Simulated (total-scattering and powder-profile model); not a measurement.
# When intensities mislead: texture in PbF₄

PbF₄, tetragonal, space group I4/mmm (No. 139), a = 4.247 Å and c = 8.030 Å. The lines were simulated for Cu Kα₁ and Kα₂ radiation, once for crystallites that point in all directions alike and once for a sample with a preferred orientation. Lines that stand closer than their width are drawn as one, and each pattern is scaled to its own strongest.

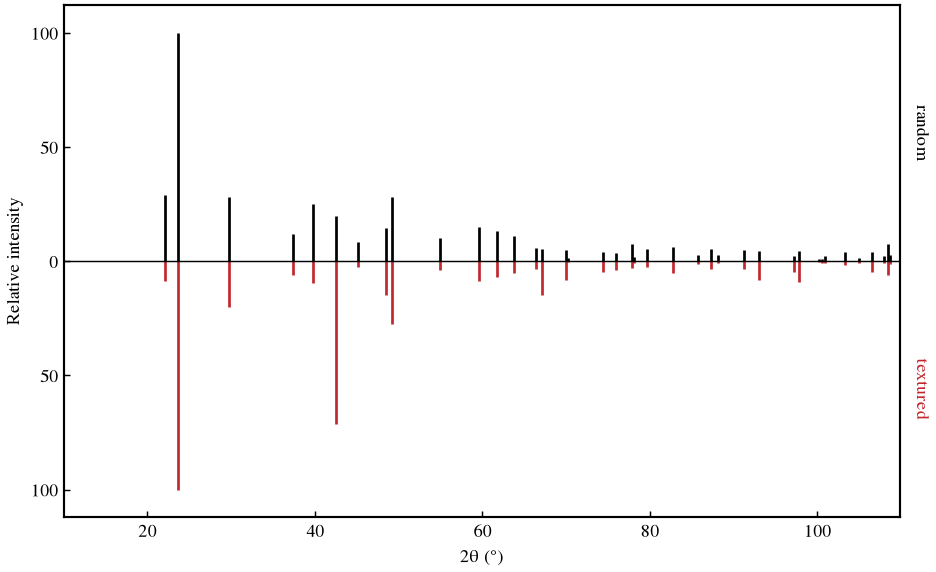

The clearest sign is the peak at 42.5°, (200): 20 % of the strongest in the random powder, 71 % in the textured one. The texture follows the March–Dollase function with parameter 0.5, under 1: crystallites lie mostly with (100) planes parallel to the sample's surface, as plates do, and reflections of planes near to them gain. All lines stay in place. Only the intensities mislead, for instance when they are used to find atomic positions or phase fractions.
